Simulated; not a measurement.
**Field-gradient calculation, with input and output: ZrOs**

System: ZrOs (R-3m, 2 atoms in the cell).
Method: DFT, LDA, PAW with the program's default frozen-core files, scalar-relativistic, no spin polarisation.

The structure derives from an entry of the Crystallography Open Database. It belongs to a series of runs on one base structure; here: equal xy, yz and zx shear strains of +2 %, PAW files. Figures and captions count atoms from 1; the log counts them from 0 in places.

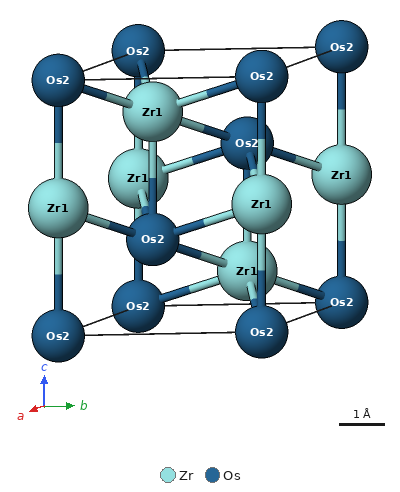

Figure 1. The structure (ball-and-stick view of the cell 3 times as large as that of the calculation, set on its symmetry axes, seen slightly off an axis; atoms are numbered from 1 in the order of the input). An atom can appear more than once, as a periodic image.

### Input file
```yaml
crystal:
  lattice:
    - [3.263, 0.03263, 0.03263]
    - [0.03263, 3.263, 0.03263]
    - [0.03263, 0.03263, 3.263]
  atoms:
    - { symbol: Zr, position: [0.5, 0.5, 0.5] }
    - { symbol: Os, position: [0.0, 0.0, 0.0] }
kpoints:
  mp_grid: { grid: [13, 13, 13] }
scf:
  occupations: { method: fermi_dirac, width: 0.03 }
hamiltonian:
  xc: lda
  pseudopotentials: { kind: paw }
output:
  forces: true
  stress: true
  eigenvalues: true
  efg: { contact_densities: true }
  write_density: true
  write_potential: true
  elf: true
  volumetric_format: npy
```

Run on 1 thread of Arm Neoverse V1, 24 GiB of memory available, shared host.

Launched with:
```bash
dft run input.yaml --threads 1 --pin off --max-ram 3072MiB --backend cpu --events-out ev --progress --plain --runs-dir out
```

### What the program printed
```
Zr, Os: output.efg is read without spin–orbit coupling, which moves field gradients at and beside such atoms by some per cent and up to a factor of two; PAW files take it under magnetization.noncollinear and magnetization.spin_orbit
Engine: dft, aarch64-unknown-linux-gnu
Pseudopotentials: kind: paw
Pseudopotential: Zr, paw, valence charge 12, recommended cutoff 420 eV (normal), Zr.paw
Pseudopotential: Os, paw, valence charge 16, recommended cutoff 420 eV (normal), Os.paw
Functional definition: SPW92
  exchange = slater_x
  correlation = pw_c
Crystal: 2 atoms, lattice volume = 34.731 Å³
Basis set: ecut = 420 eV, 703 PW (Γ)
Bands: 18, of which v1, the nominal top of the filled ones, is band 14 counted from 1 (13 counted from 0)
Symmetry: 12 space group operations
Space group: R-3m (ITA 166), of the structure as read, at distance tolerance 3.3e-5 Å
k-points: 231 of 2197
Non-local potential: Zr, projectors of the file, l = 0: 3, l = 1: 2, l = 2: 2, l = 3: 2
Non-local potential: Os, projectors of the file, l = 0: 3, l = 1: 2, l = 2: 2, l = 3: 1
PAW form: soft (Blöchl's): semilocal exchange-correlation on the pseudo side does not see the compensation charge
PAW frozen core: Zr, regenerated for the run's functional, and the local potential with it (the file was generated under x = pbe(κ = 0.804, μ = 0.2195149727645171), c = pbe(β = 0.06672455060314922))
PAW frozen core: Os, regenerated for the run's functional, and the local potential with it (the file was generated under x = pbe(κ = 0.804, μ = 0.2195149727645171), c = pbe(β = 0.06672455060314922))
PAW one-centre angular grid: Zr, 590 points (default); XC on 64 Gauss nodes
PAW one-centre angular grid: Os, 590 points (default); XC on 64 Gauss nodes
Initial density: superposition of atomic densities (neutral atoms: chi_scale 0, normalization atom), corrected by the library's trained network
Initial wavefunctions: pseudopotential atomic-orbital guess
Functional: x = slater, c = lda
SCF iter   1: F=—  HF=-15196.990737 eV  |F-HF|=—  |Δ(HF+E_count)|=         —  Δρ=7.83e-3  dr2=2.15e-2  ethr=1.77e-3  ⟨swp⟩=4.4  Hψ=17097  notcnv=0
preconditioner: auto → none  [metal: Δε(μ)=0.003 eV  Ē_g=5.204 eV  σ=0.030 eV  W_gap=0.03  n_scr=6 (ndim 8)  ℏωp=21.8 eV  f_vac=0.000  D(μ)=0.77/eV (n_scr^D=6)  sad-step TF]
SCF iter   2: F=—  HF=-15196.989681 eV  |F-HF|=—  |Δ(HF+E_count)|=   1.06e-3  Δρ=4.82e-3  dr2=1.01e-2  ethr=7.66e-5  ⟨swp⟩=1.0  Hψ=6009  notcnv=0
SCF iter   3: F=—  HF=-15196.988293 eV  |F-HF|=—  |Δ(HF+E_count)|=   1.39e-3  Δρ=4.93e-4  dr2=6.85e-5  ethr=3.59e-5  ⟨swp⟩=1.9  Hψ=4426  notcnv=0
SCF iter   4: F=—  HF=-15196.988290 eV  |F-HF|=—  |Δ(HF+E_count)|=   3.00e-6  Δρ=1.04e-4  dr2=3.20e-6  ethr=2.45e-7  ⟨swp⟩=2.0  Hψ=5290  notcnv=0
iter 5 did not close the SCF: its close was put off for the readings that it lacked (scf_convergence_deferred on its scf_iter line)
SCF iter   5: F=-15196.988289 eV  HF=-15196.988289 eV  |F-HF|=1.91e-10  |Δ(HF+E_count)|=   1.00e-6  Δρ=1.27e-5  dr2=2.19e-8  ethr=1.14e-8  ⟨swp⟩=2.1  Hψ=6434  notcnv=0
SCF iter   6: F=-15196.988289 eV  HF=-15196.988289 eV  |F-HF|=2.76e-10  |Δ(HF+E_count)|=   2.74e-9  Δρ=1.33e-6  dr2=4.36e-10  ethr=7.82e-11  ⟨swp⟩=4.9  Hψ=22028  notcnv=0
SCF 1 converged in 6 iterations: F = -15196.988289 eV  dr2 = 4.36e-10
  greatest PAW one-centre occupation: 1.000 electrons in one spin orbital (limit 2), on the Os atom at site 1 (counted from 0), in its partial waves of l = 0
```

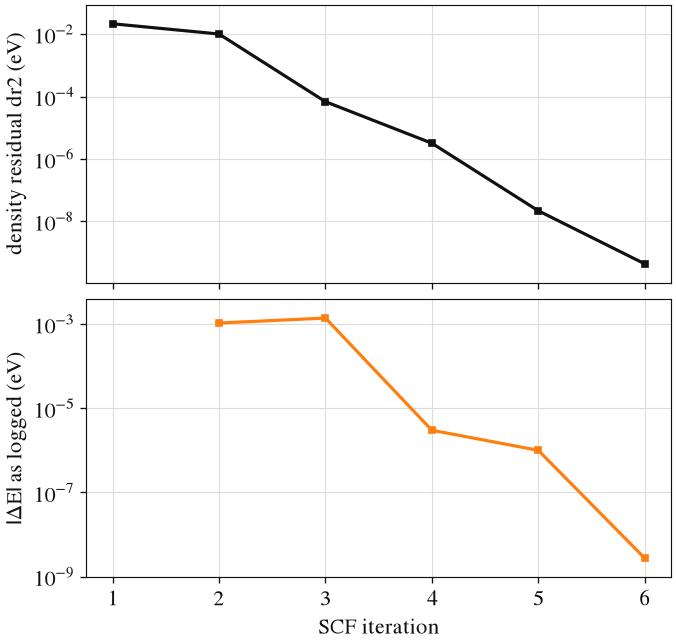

Figure 2. Convergence of the self-consistent field: density residual dr2 and size of the energy change against the SCF iteration. The residual falls at every step.

```
SCF converged after 6 iterations
Free energy (F): -15196.988289 eV
Harris-Foulkes:  -15196.988289 eV  (|F-HF|=2.76e-10)
Internal energy: -15196.986151 eV  (E = F + TS)
E sigma→0 (E₀):  -15196.987220 eV
Entropy (-TS):   -0.002137 eV (-1.069 meV/atom)
Fermi energy:    19.575687 eV
--- Per-component energies (eV) ---
  E_band       = -190.515614
  E_kinetic    = 899.339754
  E_local      = -1553.565614  (includes V_loc(G=0)·N_el)
  E_nonlocal   = 88.067779
  E_hartree    = 575.383791
  E_xc         = -426.742109
  E_vxc        = -476.031952  (∫ρ·V_xc dr)
  E_paw        = -11596.558282  (= ΣΔE_a)
  E_vpaw       = -299.092812  (= ΣTr[D̂ρ^β])
  E_aug_tail   = -0.000058  (compensation charges beyond the density's cutoff)
  E_ewald      = -3183.644546
  E_core_change = 0.733135  (= ΣΔE_core)
  E_smearing   = -0.002137  (= −TS)
  E_closure    = -0.000000  (closes the sum)
  Σ components = -15196.988289   (vs F -15196.988289, Δ=0.00e0)
--- Forces (eV/Å), atoms counted from 1 ---
  atom   1  Zr     0.00000000     0.00000000    -0.00000000
  atom   2  Os    -0.00000000     0.00000000     0.00000000
  max |Σ_I F_I| component: 1.84e-29 eV/Å
--- Stress (GPa, compression-positive) ---
       -7.242090      -1.577791      -1.577791
       -1.577791      -7.242090      -1.577791
       -1.577791      -1.577791      -7.242090
  P = ⅓ Tr σ = -7.2421 GPa (-72.421 kbar)
--- PAW observables at the nuclei: V_zz in 10²¹ V/m², potentials from the cell's mean, atoms counted from 1 ---
  atom   1  Zr V_zz =    +0.597711   η = 0.0000   by run symmetry: allowed
            electrostatic potential = -5936.745423 V   contact ρ = 488389.365038 e/Å³
  atom   2  Os V_zz =    -2.148264   η = 0.0000   by run symmetry: allowed
            electrostatic potential = -15461.678000 V   contact ρ = 10272540.142918 e/Å³
--- Band table (eV; the first three rows and the last of 231) ---
  k-point 0: bands = ["-66.3816", "-29.0491", "-25.7469", "-25.7469", "-25.7277", "-6.9633", "-6.9633", "-6.9443", "11.5948", "14.3660", "14.3660", "17.8433", "17.8433", "18.2127", "21.6919", "21.6919", "24.4471", "24.9146"]
  k-point 1: bands = ["-66.3815", "-29.0481", "-25.7483", "-25.7463", "-25.7283", "-6.9908", "-6.9628", "-6.9477", "11.7258", "14.4264", "14.4705", "17.8346", "17.8682", "18.2075", "21.5216", "21.7480", "24.0277", "24.3428"]
  k-point 2: bands = ["-66.3811", "-29.0455", "-25.7534", "-25.7449", "-25.7291", "-7.0769", "-6.9614", "-6.9463", "12.1068", "14.6050", "14.7640", "17.8162", "17.9143", "18.2265", "21.0541", "21.8863", "23.1218", "23.3222"]
  k-point 230: bands = ["-66.3749", "-28.9297", "-25.8082", "-25.8080", "-25.7945", "-7.3582", "-7.3579", "-7.3554", "16.4995", "16.6002", "16.7086", "17.3257", "17.5196", "17.5298", "20.1759", "20.1879", "23.6727", "24.6642"]
```

### File v_z.tsv
```
# z_ang	v_es[eV]	v_tot[eV]
# format = dft-planar-average/11
# xc	lda
# density_cutoff_ev	1680
# datasets	Zr=:simpson_from_first_knot:soft:shift=-1684182	Os=:simpson_from_first_knot:soft:shift=-1849716
# lattice	3.263000000	0.032630000	0.032630000
# lattice	0.032630000	3.263000000	0.032630000
# lattice	0.032630000	0.032630000	3.263000000
# sites	2
# site	40	1.664130000	1.664130000	1.664130000
# site	76	0.000000000	0.000000000	0.000000000
0.000000	6.938009e0	-7.385898e0
0.135972	7.248645e0	-6.996821e0
0.271944	8.096353e0	-5.894411e0
0.407916	9.290081e0	-4.269037e0
0.543888	1.059128e1	-2.447367e0
0.679860	1.171107e1	-8.732066e-1
0.815832	1.221492e1	-1.119399e-1
0.951803	1.167457e1	-6.323289e-1
1.087775	1.013017e1	-2.347015e0
1.223747	8.149948e0	-4.581529e0
1.359719	6.354456e0	-6.603492e0
1.495691	5.119091e0	-7.974578e0
1.631663	4.679710e0	-8.455399e0
1.767635	5.119091e0	-7.974578e0
1.903607	6.354456e0	-6.603492e0
2.039579	8.149948e0	-4.581529e0
2.175551	1.013017e1	-2.347015e0
2.311523	1.167457e1	-6.323289e-1
2.447495	1.221492e1	-1.119399e-1
2.583467	1.171107e1	-8.732066e-1
2.719439	1.059128e1	-2.447367e0
2.855410	9.290081e0	-4.269037e0
2.991382	8.096353e0	-5.894411e0
3.127354	7.248645e0	-6.996821e0
```

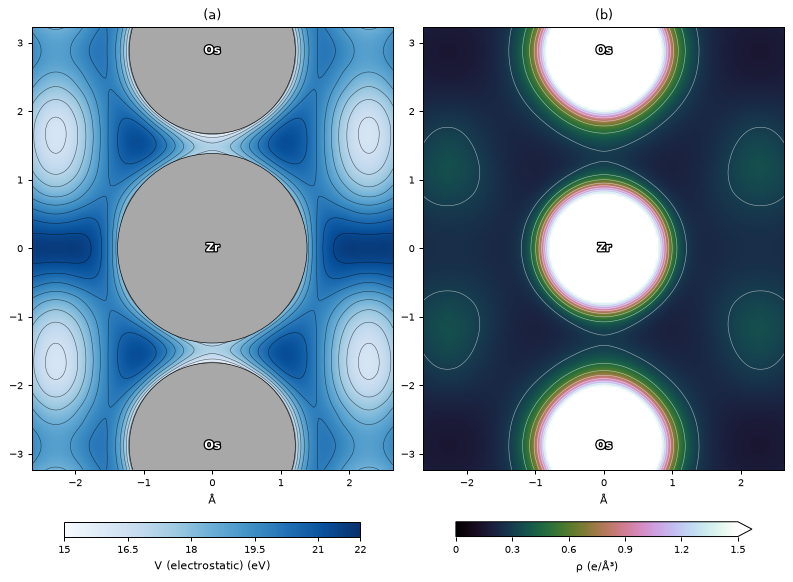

Figure 3. (a) electrostatic potential energy of an electron; (b) valence electron density on the (100) plane of the conventional cell. Grey discs, where drawn, cover atomic cores. The section cuts through Zr and Os sites. Zr–Os (2.88 Å): ρ is about 0.31 e/Å³ halfway. Away from the nuclei the density in this plane falls to 0.16 e/Å³ at its lowest. Outside the cores the potential energy rises away from the atoms and is highest about 1.6 Å from the nearest atoms; outside the discs it spans about 6 eV, and its zero is arbitrary. In a PAW calculation such maps are meaningful between the atoms, not at the nuclei.

### Key numbers

| quantity | value |
| --- | --- |
| outcome | converged |
| space group (tolerance 0.01 Å) | R-3m (166) |
| electrons treated | 28 |
| free energy | −15196.9883 eV |
| Fermi energy | 19.576 eV |
| pressure | −7.24 GPa |
| field gradient V_zz (10²¹ V/m²) | Zr 0.60, Os −2.15 |
| largest force (length of the vector) | under 0.001 eV/Å |
| wall time | 11 s |
| peak memory | 0.47 GiB |

The program warns: the field gradients leave out spin–orbit coupling. Spin–orbit coupling is left out, which matters for Os. The cell is under a tension of 7.2 GPa at this level, so it is not at its equilibrium volume.
